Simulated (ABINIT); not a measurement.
# PbF₂: infrared lines

Fluorocronite (PbF₂, space group Fm3̄m, No. 225); a = 5.812 Å. The modes were computed with LDA in ABINIT (a plane-wave cutoff of 925 eV and 6 × 6 × 6 k-points), at the computed lattice constants. Each line is drawn with a width of 8 cm⁻¹, chosen for the plot; the lines are those of transverse modes, and the longitudinal ones of polar modes lie higher.

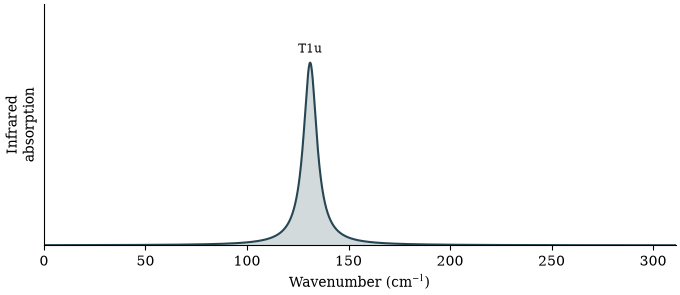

The primitive cell has three atoms, so there are 6 optical modes at the zone centre; they fall on two frequencies. Only the T1u mode at 131.1 cm⁻¹ shows in the infrared spectrum. The vibrations raise the dielectric constant from 3.44 (electrons alone) to 22.3. By the Lyddane–Sachs–Teller relation the longitudinal partner of the single infrared mode then lies at 334 cm⁻¹.

```
frequency (cm⁻¹)  modes  symmetry  infrared (strongest = 100)
           131.1      3       T1u                         100
           260.0      3       T2g                           0
```

Wall times in the study that this comes from, which may hold more runs than are used here (ABINIT, LDA, PbF2, 3 atoms, k-mesh 6×6×6, cutoff 34 Ha), on shared hosts:

| run | hardware | wall time |
| --- | --- | --- |
| single point | 4 MPI ranks of Arm Neoverse V2 | 24 s |
| zone-centre linear response | 4 MPI ranks of Arm Neoverse V2 | 20 min |
| zone-centre analysis | 1 thread of Arm Neoverse V2 | 0.52 s |

Each time is that of one step. Some steps read the files of earlier runs, which need not all be listed here.
